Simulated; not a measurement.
# How λ of Cs changes with the meshes

Cs, cubic, space group Im3̄m (No. 229), with a = 6.159 Å. Computed with PBE. λ is the coupling constant of electrons and phonons, and the mesh of the coupling is the one on which the scattering of electrons was summed.

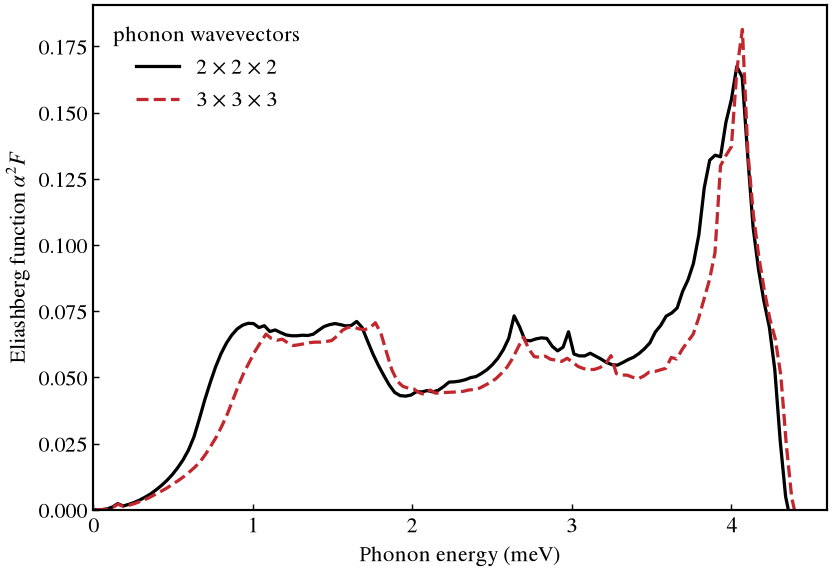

| phonon wavevectors | k-points | mesh of the coupling | λ | resistivity at 300 K (μΩ cm) |
| --- | --- | --- | --- | --- |
| 2 × 2 × 2 | 6 × 6 × 6 | 12 × 12 × 12 | 0.265 | 35.4 |
| 3 × 3 × 3 | 9 × 9 × 9 | 12 × 12 × 12 | 0.228 | 32.3 |

From the coarser to the finer set of meshes λ goes from 0.265 to 0.228, a change of 13.9 %. The mesh of the coupling stays the same; phonon wavevectors and k-points change. Halving the mesh of the coupling within the last run changes λ by 2 %, so it is settled no better than that. How far the last value still is from that of endlessly fine meshes can't be read off these runs.

Wall times of the underlying runs (DFPT phonons and electron-phonon coupling, PBE, Cs, 1 atom, cutoff 420 eV, dense mesh 12×12×12), all on 4 threads of Arm Neoverse V1, shared host:

| k-mesh | q-mesh | wall time |
| --- | --- | --- |
| 6×6×6 | 2×2×2 | 25 s |
| 9×9×9 | 3×3×3 | 3 min |
